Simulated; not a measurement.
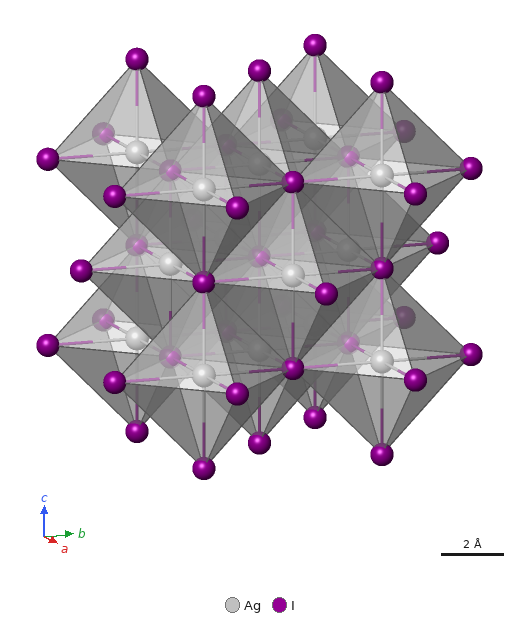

Figure 1. The input geometry (polyhedral view of the cell 4 times as large as that of the calculation, set on its symmetry axes, seen slightly off an axis; polyhedra are completed across the faces of the cell). An atom can appear more than once, as a periodic image.

Single-point calculation, with input and output: AgI

System: AgI (Fm-3m, 2 atoms in the cell).
Method: DFT, PBE, plane waves, PAW, no spin polarisation.

The structure derives from an entry of the Crystallography Open Database.

**The input**
```yaml
crystal:
  lattice:
    - [0.0, 3.0786585746, 3.0786585746]
    - [3.0786585746, 0.0, 3.0786585746]
    - [3.0786585746, 3.0786585746, 0.0]
  atoms:
    - { symbol: Ag, position: [0.0, 0.0, 0.0] }
    - { symbol: I, position: [0.5, 0.5, 0.5] }
basis:
  ecutwfc: 420
  ecutrho_ratio: 4
kpoints:
  mp_grid: { grid: [10, 10, 10], shift: [0.5, 0.5, 0.5] }
hamiltonian:
  xc: pbe
scf:
  occupations: { method: gaussian, width: 0.05 }
output:
  forces: true
  stress: true
  write_density: true
  write_potential: true
  elf: true
  volumetric_format: npy
```

Machine: 2 threads of Arm Neoverse V2, 24 GiB of memory available, shared host.

Launch command:
```bash
dft run input.yaml --threads 2 --pin off --max-ram 2662MiB --backend cpu --events-out ev --progress --plain --runs-dir out
```

**Output**
```
Warning: crystal.symmetry: narrowed to the stabiliser of the k-point mesh — unitary ops 48 → 12; excluded 36 operations that carry a point of the 10×10×10 mesh (shift [0.5, 0.5, 0.5]) off the mesh (the run samples exactly the mesh kpoints.mp_grid names, as under crystal.symmetry.detect: false, and its converged state has the mesh's symmetry, not the crystal's; ε∞, the Born charges and the force constants of a linear response (`dielectric:` by the response, `phonons.method: dfpt`) are averaged over those of the crystal's operations that the state keeps within a tolerance, where `mesh_tensors`, `unaveraged_element` or `gamma_mean_max_change_ev_ang2` stands beside them; a row that `dielectric.field_direction` solves alone is averaged likewise, with nothing beside; a Γ-centred mesh of equal divisions is mapped onto itself by every operation and keeps the whole group, as does a half-shifted one under kpoints.further_shifts: images)
Engine: dft, aarch64-unknown-linux-gnu
Pseudopotentials: kind: paw
Pseudopotential: Ag, paw, valence charge 19, recommended cutoff 420 eV (normal), Ag.paw
Pseudopotential: I, paw, valence charge 17, recommended cutoff 420 eV (normal), I.paw
Functional definition: PBE
  parameter kappa = 0.804
  parameter beta = 0.06672455060314922
  exchange = pbe_x(kappa = kappa, mu = beta*pi^2/3)
  correlation = pbe_c(beta = beta)
Crystal: 2 atoms, lattice volume = 58.360 Å³
Basis set: ecut = 420 eV, 1139 PW (Γ), exchange–correlation on 60×60×60 points (8 copies of the dense FFT grid, shifted against one another)
Bands: 22, of which v1, the nominal top of the filled ones, is band 18 counted from 1 (17 counted from 0)
Symmetry: 12 space group operations
k-points: 110 of 1000
Non-local potential: Ag, projectors of the file, l = 0: 3, l = 1: 2, l = 2: 2, l = 3: 1
Non-local potential: I, projectors of the file, l = 0: 2, l = 1: 2, l = 2: 2, l = 3: 2
PAW form: soft (Blöchl's): semilocal exchange-correlation on the pseudo side does not see the compensation charge
PAW one-centre angular grid: Ag, 590 points (default); XC on 64 Gauss nodes
PAW one-centre angular grid: I, 590 points (default); XC on 64 Gauss nodes
Initial density: superposition of atomic densities (neutral atoms: chi_scale 0, normalization atom), corrected by the library's trained network
Initial wavefunctions: pseudopotential atomic-orbital guess
Functional: x = pbe(κ = 0.804, μ = 0.2195149727645171), c = pbe(β = 0.06672455060314922)
SCF iter   1: F=—  HF=-15103.819583 eV  |F-HF|=—  |Δ(HF+E_count)|=         —  Δρ=7.65e-4  dr2=6.16e-4  ethr=1.77e-3  ⟨swp⟩=6.1  Hψ=11398  notcnv=0
preconditioner: auto → none  [insulator: Δε(μ)=0.833 eV  Ē_g=9.509 eV  σ=0.050 eV  W_gap=1.00  n_scr=14 (ndim 8)  ℏωp=20.6 eV  f_vac=0.054  D(μ)=0.00/eV (n_scr^D=0)  ε∞_Penn≈5.7]
SCF iter   2: F=—  HF=-15103.819242 eV  |F-HF|=—  |Δ(HF+E_count)|=   3.41e-4  Δρ=3.53e-4  dr2=6.33e-5  ethr=1.71e-6  ⟨swp⟩=3.6  Hψ=5925  notcnv=0
SCF iter   3: F=—  HF=-15103.819277 eV  |F-HF|=—  |Δ(HF+E_count)|=   3.48e-5  Δρ=1.95e-4  dr2=1.75e-5  ethr=1.76e-7  ⟨swp⟩=2.0  Hψ=4293  notcnv=0
SCF iter   4: F=—  HF=-15103.819282 eV  |F-HF|=—  |Δ(HF+E_count)|=   4.92e-6  Δρ=6.83e-5  dr2=1.26e-6  ethr=4.86e-8  ⟨swp⟩=2.0  Hψ=3315  notcnv=0
iter 5 did not close the SCF: its close was put off for the readings that it lacked (scf_convergence_deferred on its scf_iter line)
SCF iter   5: F=-15103.819289 eV  HF=-15103.819288 eV  |F-HF|=7.73e-8  |Δ(HF+E_count)|=   6.54e-6  Δρ=7.40e-6  dr2=2.02e-8  ethr=3.49e-9  ⟨swp⟩=2.0  Hψ=3410  notcnv=0
SCF iter   6: F=-15103.819289 eV  HF=-15103.819289 eV  |F-HF|=1.18e-9  |Δ(HF+E_count)|=   9.19e-8  Δρ=1.15e-6  dr2=3.37e-10  ethr=5.61e-11  ⟨swp⟩=7.0  Hψ=15245  notcnv=0
SCF 1 converged in 6 iterations: F = -15103.819289 eV  dr2 = 3.37e-10
  greatest PAW one-centre occupation: 1.000 electrons in one spin orbital (limit 2), on the Ag atom at site 0 (counted from 0), in its partial waves of l = 0
SCF converged after 6 iterations
Free energy (F): -15103.819289 eV
Harris-Foulkes:  -15103.819289 eV  (|F-HF|=1.18e-9)
Internal energy: -15103.819289 eV  (E = F + TS)
E sigma→0 (E₀):  -15103.819289 eV
Fermi energy:    9.309961 eV
--- Per-component energies (eV) ---
  E_band       = -700.245790
  E_kinetic    = 716.442751
  E_local      = -4729.255437  (includes V_loc(G=0)·N_el)
  E_nonlocal   = -7.761425
  E_hartree    = 2256.820815
  E_xc         = -311.162714
  E_vxc        = -361.070259  (∫ρ·V_xc dr)
  E_paw        = -8721.010031  (= ΣΔE_a)
  E_vpaw       = -832.243877  (= ΣTr[D̂ρ^β])
  E_aug_tail   = 0.000337  (compensation charges beyond the density's cutoff)
  E_ewald      = -4307.893585
  E_smearing   = -0.000000  (= −TS)
  E_closure    = -0.000000  (closes the sum)
  Σ components = -15103.819289   (vs F -15103.819289, Δ=0.00e0)
--- Forces (eV/Å), atoms counted from 1 ---
  atom   1  Ag    -0.00000000     0.00000000     0.00000000
  atom   2  I      0.00000000     0.00000000     0.00000000
  max |Σ_I F_I| component: 4.05e-29 eV/Å
--- Stress (GPa, compression-positive) ---
        0.012397      -0.000146      -0.000146
       -0.000146       0.012397      -0.000146
       -0.000146      -0.000146       0.012397
  P = ⅓ Tr σ = 0.0124 GPa (0.124 kbar)
--- Band table (eV; the first three rows and the last of 110) ---
  k-point 0: bands = ["-81.5755", "-45.0963", "-45.0963", "-45.0963", "-35.7775", "-35.7775", "-35.7768", "-35.7768", "-35.7768", "-3.8932", "5.7479", "5.7479", "5.8103", "5.8261", "5.8261", "7.4639", "7.6587", "7.6587", "10.0767", "16.8090", "17.0904", "17.0904"]
  k-point 1: bands = ["-81.5755", "-45.0964", "-45.0964", "-45.0963", "-35.7775", "-35.7775", "-35.7768", "-35.7767", "-35.7767", "-3.8317", "5.5573", "5.6149", "5.7486", "5.8433", "5.8494", "7.0150", "7.6429", "7.9567", "10.7805", "16.0938", "16.5001", "16.8374"]
  k-point 2: bands = ["-81.5755", "-45.0965", "-45.0964", "-45.0964", "-35.7774", "-35.7774", "-35.7767", "-35.7767", "-35.7766", "-3.6946", "5.2300", "5.3010", "5.4872", "5.8895", "5.9080", "6.4975", "7.9408", "8.3564", "11.7629", "15.1272", "15.7429", "15.8522"]
  k-point 109: bands = ["-81.5755", "-45.0969", "-45.0965", "-45.0965", "-35.7774", "-35.7773", "-35.7766", "-35.7765", "-35.7765", "-3.3386", "4.1172", "4.9465", "4.9640", "6.0167", "6.0221", "6.3443", "8.4532", "8.7930", "12.7270", "13.4416", "14.5539", "15.7505"]
```

**File rho_z.tsv**
```
# z_ang	rho[e/angstrom^3]
# format = dft-planar-average/11
# lattice	0.000000000	3.078658575	3.078658575
# lattice	3.078658575	0.000000000	3.078658575
# lattice	3.078658575	3.078658575	0.000000000
# sites	2
# site	47	0.000000000	0.000000000	0.000000000
# site	53	3.078658575	3.078658575	3.078658575
0.000000	1.178641e0
0.145129	1.125133e0
0.290259	9.805842e-1
0.435388	7.842408e-1
0.580517	5.831930e-1
0.725647	4.168160e-1
0.870776	3.058977e-1
1.015905	2.523884e-1
1.161035	2.419142e-1
1.306164	2.620087e-1
1.451294	3.267815e-1
1.596423	4.571326e-1
1.741552	6.391350e-1
1.886682	8.242943e-1
2.031811	9.596377e-1
2.176940	1.008901e0
2.322070	9.596377e-1
2.467199	8.242943e-1
2.612328	6.391350e-1
2.757458	4.571326e-1
2.902587	3.267815e-1
3.047716	2.620087e-1
3.192846	2.419142e-1
3.337975	2.523884e-1
3.483105	3.058977e-1
3.628234	4.168160e-1
3.773363	5.831930e-1
3.918493	7.842408e-1
4.063622	9.805842e-1
4.208751	1.125133e0
```

**File v_z.tsv**
```
# z_ang	v_es[eV]	v_tot[eV]
# format = dft-planar-average/11
# xc	pbe
# density_cutoff_ev	1680
# datasets	Ag=:simpson_from_first_knot:soft	I=:simpson_from_first_knot:soft
# lattice	0.000000000	3.078658575	3.078658575
# lattice	3.078658575	0.000000000	3.078658575
# lattice	3.078658575	3.078658575	0.000000000
# sites	2
# site	47	0.000000000	0.000000000	0.000000000
# site	53	3.078658575	3.078658575	3.078658575
0.000000	6.103690e0	-3.752475e0
0.145129	6.204611e0	-3.618091e0
0.290259	6.497194e0	-3.230416e0
0.435388	6.946835e0	-2.639903e0
0.580517	7.490363e0	-1.933451e0
0.725647	8.024023e0	-1.238655e0
0.870776	8.391293e0	-7.328535e-1
1.015905	8.482930e0	-5.507653e-1
1.161035	8.329503e0	-6.942961e-1
1.306164	8.045305e0	-1.071559e0
1.451294	7.810444e0	-1.488004e0
1.596423	7.772920e0	-1.742508e0
1.741552	7.930478e0	-1.780946e0
1.886682	8.193606e0	-1.660481e0
2.031811	8.431537e0	-1.502537e0
2.176940	8.526980e0	-1.431432e0
2.322070	8.431537e0	-1.502537e0
2.467199	8.193606e0	-1.660481e0
2.612328	7.930478e0	-1.780946e0
2.757458	7.772920e0	-1.742508e0
2.902587	7.810444e0	-1.488004e0
3.047716	8.045305e0	-1.071559e0
3.192846	8.329503e0	-6.942961e-1
3.337975	8.482930e0	-5.507653e-1
3.483105	8.391293e0	-7.328535e-1
3.628234	8.024023e0	-1.238655e0
3.773363	7.490363e0	-1.933451e0
3.918493	6.946835e0	-2.639903e0
4.063622	6.497194e0	-3.230416e0
4.208751	6.204611e0	-3.618091e0
```

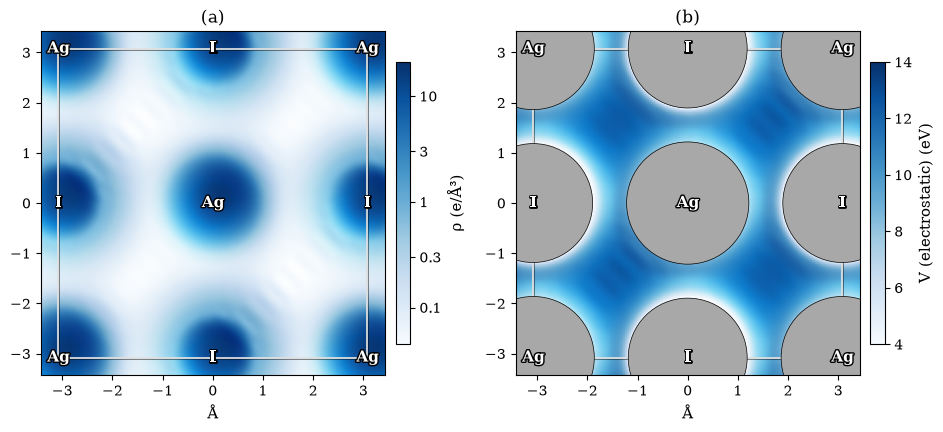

Figure 2. (a) valence charge density (pseudo); (b) electrostatic potential (local pseudopotential plus Hartree) felt by an electron on the (100) plane of the conventional cell. Grey discs, where drawn, cover atomic cores. The section cuts through Ag and I sites. Ag–I (3.08 Å): the density is about 0.21 e/Å³ at the midpoint. Away from the nuclei the density in this plane falls to 0.04 e/Å³ at its lowest. Outside the cores the potential energy rises away from the atoms and is highest about 2.1 Å from the nearest atoms; outside the discs it spans about 9 eV, and its zero is arbitrary. In a PAW calculation such maps are meaningful between the atoms, not at the nuclei.

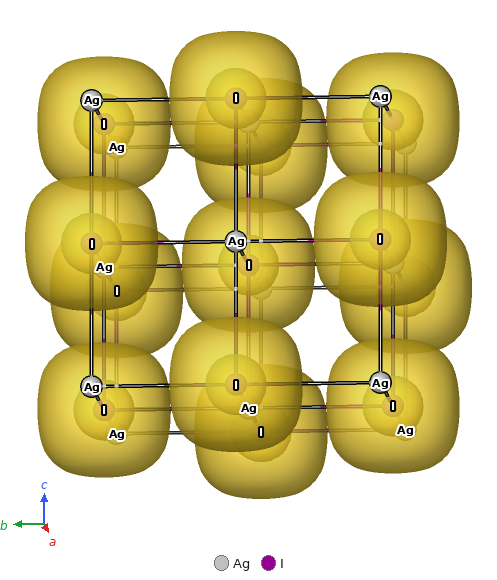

Figure 3. Isosurface of the ELF at 0.5 (yellow), seen at an oblique angle. Core shells and regions of very low density are left out. Sticks mark near contacts. The outline is the cell set on symmetry axes. Values along the shortest contacts: Ag–I (3.08 Å): the ELF peaks at about 0.70 in the valence shell of I, 1.2 Å from its nucleus, and drops to about 0.15 between the two atoms.

**Summary**

- outcome: converged
- space group (tolerance 0.01 Å): Fm-3m (225)
- electrons treated: 36
- free energy: −15103.8193 eV
- Fermi energy: 9.310 eV
- gap on the k-point mesh: 0.85 eV
- pressure: 0.01 GPa
- largest force (length of the vector): under 0.001 eV/Å
- wall time: 3.6 s (CPU time 7 s)
- peak memory: 0.41 GiB

**Notes**

Settings chosen away from the usual ones: kpoints.mp_grid.shift = [0.5, 0.5, 0.5]. The program warns: the k-point mesh lowers the symmetry that the run can use.
